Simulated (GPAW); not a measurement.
**Optical spectrum of HfS2, level by level**

Settings are changed, step by step, from a base run on HfS2.

Main program and level: GPAW 26.7.0; DFT, PBE, plane-wave PAW (GPAW data sets), scalar-relativistic, RPA, optical limit.

### Step 1. The structure

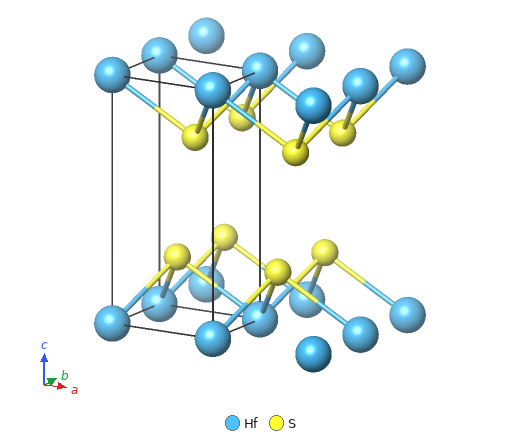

The cell as given, slightly off an axis (hafnium blue, sulfur yellow). 2×2×1 cells are drawn. Bonds to atoms that aren't drawn are left out. Some periodic images of atoms are drawn too.

Structure file:

```cif
data_structure
_symmetry_space_group_name_H-M 'P-3m1'
_symmetry_Int_Tables_number 164
_cell_length_a 3.6397
_cell_length_b 3.6397
_cell_length_c 6.0556
_cell_angle_alpha 90.000
_cell_angle_beta 90.000
_cell_angle_gamma 120.000
_cell_volume 69.47
loop_
_atom_site_label
_atom_site_type_symbol
_atom_site_symmetry_multiplicity
_atom_site_Wyckoff_symbol
_atom_site_fract_x
_atom_site_fract_y
_atom_site_fract_z
_atom_site_occupancy
Hf1 Hf 1 a 0.00000 0.00000 0.00000 1
S1 S 2 d 0.33333 0.66667 0.23605 1
```

### Step 2. Ground state

First the ground state: is it a metal or has it a gap?

This step: DFT, PBE, plane-wave PAW (GPAW data sets), scalar-relativistic, ground state (GPAW 26.7.0).

File gs.py:

```python
from ase import Atoms
from ase.dft.bandgap import bandgap
from gpaw import GPAW, PW, FermiDirac

atoms = Atoms(['Hf', 'S', 'S'],
              cell=[[3.639664179986, 0.000000000000, 0.000000000000],
                    [-1.819832089993, 3.152041641112, 0.000000000000],
                    [0.000000000000, 0.000000000000, 6.055562470000]],
              scaled_positions=[[0.000000000000, 0.000000000000, 0.000000000000],
                                [0.333333333333, 0.666666666667, 0.236047950000],
                                [0.666666666667, 0.333333333333, 0.763952050000]],
              pbc=[True, True, True])
atoms.calc = GPAW(mode=PW(500), xc='PBE', kpts={'size': (7, 7, 4), 'gamma': True},
                  occupations=FermiDirac(0.05), maxiter=150, txt='gs.txt')
print('energy (eV)', atoms.get_potential_energy())
print('Fermi level (eV)', atoms.calc.get_fermi_level())
print('valence electrons', atoms.calc.get_number_of_electrons())
print('gap (eV)', bandgap(atoms.calc, output=None)[0])
print('direct gap (eV)', bandgap(atoms.calc, direct=True, output=None)[0])
atoms.calc.write('gs.gpw')
```

Command:

```console
$ OMP_NUM_THREADS=1 python gs.py
```

Numbers of over 12 decimals in the logs are rounded to 6 here.

Log:

```text
__  _  _
 | _ |_)|_||  |
 |__||  | ||/\| - 26.7.0

Versions:
  Python: 3.12.14
  ASE:    3.29.0
  Numpy:  2.5.5
  Scipy:  1.18.1
  Libxc:  7.0.0

Input parameters:
  mode=PW(ecut=500.0),
  kpts=MonkhorstPack(size=(7, 7, 4), gamma=True),
  maxiter=150,
  occupations=Occupations(name='fermi-dirac', width=0.05, fixmagmom=False),
  xc=XC(name='PBE')

Diagonalizing LCAO Hamiltonian
Converting LCAO to pw mode

            S

[...]
|         17 |        10.393 |     0.000 |
|         18 |        10.717 |     0.000 |

Gap: 1.240 eV
Transition (v -> c):
  (s=0, k=4, n=11, [0.14, 0.00, 0.00]) -> (s=0, k=21, n=12, [0.43, 0.00, 0.50])
Direct/indirect transitions are different
Direct gap: 1.923 eV
Transition at: (s=0, k=10, n=11, [0.29, 0.00, -0.25])

--- standard output ---
energy (eV) -20.414015
Fermi level (eV) 5.424705
valence electrons 24.0
gap (eV) 1.240293
direct gap (eV) 1.922978
[key lines of the parts left out:]
Converged in 9 steps
Free energy:     -20.414015
dipole moment: (-6.613667, -11.455207, -22.007236)  # |e|*Ang
```

Wall time 11 s (1 thread of Arm Neoverse V2, shared host); peak memory 0.16 GiB.

Numbers from this step:

- energy: -20.41 eV
- Fermi energy: 5.425 eV
- gap on the k-mesh: 1.240 eV
- direct gap on the mesh: 1.923 eV
- electrons: 24

There is a gap, 1.24 eV on this mesh (points off the mesh can give less), so no carriers' term is needed.

### Step 3. Bands for the response

At the fixed density, many empty bands are solved on the mesh of the response, since the spectrum sums over them.

This step: DFT, PBE, plane-wave PAW (GPAW data sets), scalar-relativistic, bands at fixed density (GPAW 26.7.0).

File nscf.py:

```python
from ase.dft.bandgap import bandgap
from gpaw import GPAW, FermiDirac

calc = GPAW('gs.gpw').fixed_density(kpts={'size': (10, 10, 5), 'gamma': True}, nbands=52, convergence={'bands': 46},
                                    occupations=FermiDirac(0.001), txt='nscf.txt')
print('gap (eV)', bandgap(calc, output=None)[0])
print('direct gap (eV)', bandgap(calc, direct=True, output=None)[0])
print('top band over the Fermi level (eV)', min(calc.get_eigenvalues(kpt=k)[45] for k in range(len(calc.get_ibz_k_points()))) - calc.get_fermi_level())
calc.write('full.gpw', mode='all')
```

Command:

```console
$ OMP_NUM_THREADS=1 python nscf.py
```

Log:

```text
Diagonalizing LCAO Hamiltonian
Converting LCAO to pw mode
convergence criteria:
- Maximum integral of absolute [eigenst]ate change: 4e-08 eV^2 / valence electron
maximum number of iterations: 150

SCF iterations
|iter     |      energy | eigst |  dens |
|iter:   1||             | +3.56 |       |
|iter:   2||             | +2.25 |       |
|iter:   3||             | +1.28 |       |
[...]
|iter:  11||             | -6.26 |       |
|iter:  12||             | -6.94 |       |
|iter:  13||             | -7.47c|       |
SCF steps: 13
  __  _  _
 | _ |_)|_||  |
 |__||  | ||/\| - 26.7.0

Versions:
  Python: 3.12.14
  ASE:    3.29.0
  Numpy:  2.5.5
  Scipy:  1.18.1
  Libxc:  7.0.0

Input parameters:
  mode=PW(ecut=500.0),
  convergence={'bands': 46},
  gpts=array([20, 20, 32]),
  kpts=MonkhorstPack(size=(10, 10, 5), gamma=True),
  maxiter=150,
  nbands=52,
  occupations=Occupations(name='fermi-dirac', width=0.001, fixmagmom=False),
  parallel={},
  xc=XC(name='PBE')

--- standard output ---
gap (eV) 1.213942
direct gap (eV) 1.956103
top band over the Fermi level (eV) 27.564679
```

The job ended after 75 s (1 thread; peak memory 0.26 GiB).

Read-outs, printed or worked out from the files:

```
gap on the k-mesh      : 1.214 eV
direct gap on the mesh : 1.956 eV
```

### Step 4. Dielectric function, RPA

Transitions between filled and empty bands, summed over the zone, give the optical response, so mesh, band count and broadening shape it.

The induced potential is part of this response.

This step: DFT, PBE, plane-wave PAW (GPAW data sets), scalar-relativistic, RPA, optical limit (GPAW 26.7.0).

File df.py:

```python
from gpaw.response.df import DielectricFunction

df = DielectricFunction('full.gpw', frequencies={'type': 'nonlinear', 'domega0': 0.03, 'omega2': 8},
                        ecut=60,
                        eta=0.1,
                        nbands=46,
                        txt='df.txt')
for direction in ['x', 'z']:
    df.get_dielectric_function(xc='RPA', direction=direction, filename=f'df_{direction}.csv')
```

Command:

```console
$ OMP_NUM_THREADS=1 python df.py
```

Log:

```text
Using integrator: PointIntegrator
NonLinearFrequencyDescriptor(from 0.000 to 93.938 eV, 535 points)
Nonperiodic BCs:  [False False False]
Using integrator: PointIntegrator
NonLinearFrequencyDescriptor(from 0.000 to 93.938 eV, 535 points)
Nonperiodic BCs:  [False False False]

Calculating chi0 body with:
    Ground state adapter containing:
    Number of spins: 1
    Number of kpoints: 500
    Number of irreducible kpoints: 58
    Number of completely occupied states: 12
    Number of partially occupied states: 12

    Linear response parametrization:
    q_c: [0.0, 0.0, 0.0]
[...]
Calculating chi0 optical extensions with:
    Ground state adapter containing:
    Number of spins: 1
    Number of kpoints: 500
    Number of irreducible kpoints: 58
    Number of completely occupied states: 12
    Number of partially occupied states: 12

    Linear response parametrization:
    Number of frequency points: 535
    Planewave cutoff: 60.0
    Number of bands: 46
    Number of planewaves: 67
    Broadening (eta): 0.1
Integrating chi0 head and wings.

Symmetries of q_c:
    Direct symmetries (Uq -> q): 12
    Indirect symmetries (TUq -> q): 0
In total 12 allowed symmetries.

58 groups of equivalent kpoints. 88.4% reduction.

Integral kind: spectral function wings
```

Elapsed: 12 s, on 1 thread; peak memory 0.34 GiB.

Read-outs, printed or worked out from the files:

```
electronic dielectric constant ε∞, mean over x, y and z (by symmetry where fewer were run) : 7.138
main peak of Im epsilon, first axis                                                        : 2.608 eV
```

The Im ε has structure finer than the step of the table below, so its rows give means over 1 eV, whole bins alone (the curve runs from 0 to 21.9 eV). Peaks (eV: height): E ∥ x 2.6: 17.4, 3.4: 8.82, 6.3: 8.59; E ∥ z 2.5: 1.96, 3.5: 1.83, 6.0: 2.23, 9.8: 5.60, 14.0: 2.24.

Values under the direct gap are tails of Lorentzian lines. The Im ε by photon energy; means over each step:

```tsv
photon energy (eV)	E ∥ x	E ∥ z
1	0.209	0.0373
2	5.13	0.740
3	9.71	1.30
4	3.45	1.14
5	4.69	1.29
6	7.50	1.76
7	6.80	2.11
8	4.32	3.50
9	3.62	3.93
10	2.94	4.91
11	1.63	3.90
12	1.20	2.12
13	1.29	1.62
14	1.35	2.05
15	1.22	1.71
16	1.03	1.45
17	0.792	1.20
18	0.677	1.00
19	0.528	0.745
20	0.451	0.537
21	0.397	0.391
```

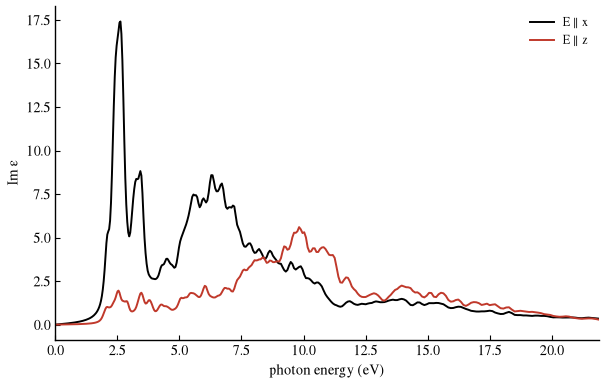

Im ε, plotted against photon energy.

### Step 5. ALDA kernel

The adiabatic LDA kernel adds short-range exchange and correlation to the response; in crystals it binds no excitons.

This step: DFT, PBE, plane-wave PAW (GPAW data sets), scalar-relativistic, linear-response TDDFT with the ALDA kernel, optical limit (GPAW 26.7.0).

Changes to df.py since step 4:

```diff
@@ -8,2 +8,2 @@
 for direction in ['x', 'z']:
-    df.get_dielectric_function(xc='RPA', direction=direction, filename=f'df_{direction}.csv')
+    df.get_dielectric_function(xc='ALDA', direction=direction, filename=f'df_{direction}.csv')
```

Command:

```console
$ OMP_NUM_THREADS=1 python df.py
```

Log:

```text
Using integrator: PointIntegrator
NonLinearFrequencyDescriptor(from 0.000 to 93.938 eV, 535 points)
Nonperiodic BCs:  [False False False]
Using integrator: PointIntegrator
NonLinearFrequencyDescriptor(from 0.000 to 93.938 eV, 535 points)
Nonperiodic BCs:  [False False False]

Calculating chi0 body with:
    Ground state adapter containing:
    Number of spins: 1
    Number of kpoints: 500
    Number of irreducible kpoints: 58
    Number of completely occupied states: 12
    Number of partially occupied states: 12

    Linear response parametrization:
    q_c: [0.0, 0.0, 0.0]
[...]
Calculating chi0 optical extensions with:
    Ground state adapter containing:
    Number of spins: 1
    Number of kpoints: 500
    Number of irreducible kpoints: 58
    Number of completely occupied states: 12
    Number of partially occupied states: 12

    Linear response parametrization:
    Number of frequency points: 535
    Planewave cutoff: 60.0
    Number of bands: 46
    Number of planewaves: 67
    Broadening (eta): 0.1
Integrating chi0 head and wings.

Symmetries of q_c:
    Direct symmetries (Uq -> q): 12
    Indirect symmetries (TUq -> q): 0
In total 12 allowed symmetries.

58 groups of equivalent kpoints. 88.4% reduction.

Integral kind: spectral function wings
```

The job ended after 17 s (1 thread; peak memory 0.96 GiB).

Read-outs, printed or worked out from the files:

| Quantity | Value |
| --- | --- |
| electronic dielectric constant ε∞, mean over x, y and z (by symmetry where fewer were run) | 7.373 |
| main peak of Im epsilon, first axis | 2.586 eV |

The Im ε, E ∥ x has structure finer than the step of the table below, so its rows give means over 2 eV, whole bins alone (the curve runs from 0 to 21.9 eV). Peaks (eV: height): base run 2.6: 17.4, 3.4: 8.82, 6.3: 8.59; ALDA kernel 2.6: 18.0, 3.3: 8.38, 6.3: 9.11.

The runs together, line E ∥ x. Im ε, E ∥ x against photon energy; means over each step:

```tsv
photon energy (eV)	base run	ALDA kernel
2	5.58	5.82
4	4.55	4.52
6	7.05	7.54
8	4.68	4.69
10	2.81	2.79
12	1.22	1.28
14	1.31	1.41
16	1.03	1.08
18	0.666	0.647
20	0.456	0.422
```

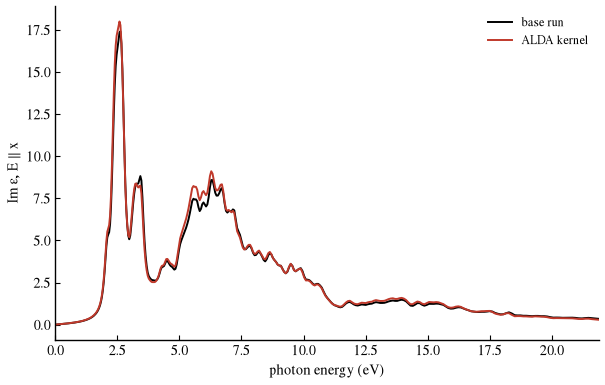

Im ε, E ∥ x, plotted against photon energy.

ε∞ goes from 7.14 to 7.37 and the main peak goes from 2.61 to 2.59 eV, at about the same cost with the bands' step included (this step alone took 17 s, against 12 s).

### Step 6. Outcome

| Quantity | Value |
| --- | --- |
| electronic dielectric constant ε∞, mean over x, y and z (by symmetry where fewer were run) (RPA) | 7.14 |
| main peak of Im epsilon, first axis | 2.61 eV |

In words: ε∞ moves in “ALDA kernel” (+3 %). On the mesh the gap is 1.21 eV and the least direct gap 1.96 eV, so on this mesh the band edges lie at different points. In the base spectrum excitons and phonon-assisted transitions are missing; PBE gaps are as a rule too small, which pulls the onset down and ε∞ up. Spin-orbit coupling is left out although heavy atoms are present. The sum runs over mesh points, so small or evenly spaced maxima can still be ripples of the mesh. The mesh misses the corner K of the hexagonal zone, so gaps read from it can be too wide where band edges lie there. In this version of GPAW the matrix elements of the optical limit are incomplete, which can lower ε − 1 by up to a tenth where first-row anions or d states rule, and shift it by more in d metals.

[Machine, clock and banner lines and Python warnings are left out of the logs.]

[Logs are printed without paths, hosts, clocks, repeated set-up lines and the standing remarks that a program may print on its own settings, such as how far it seeks lower states.]

[Hosts, paths, dates, database ids (printed as entryN), source tags and the programs' standing remarks are cut or masked in the printed files.]
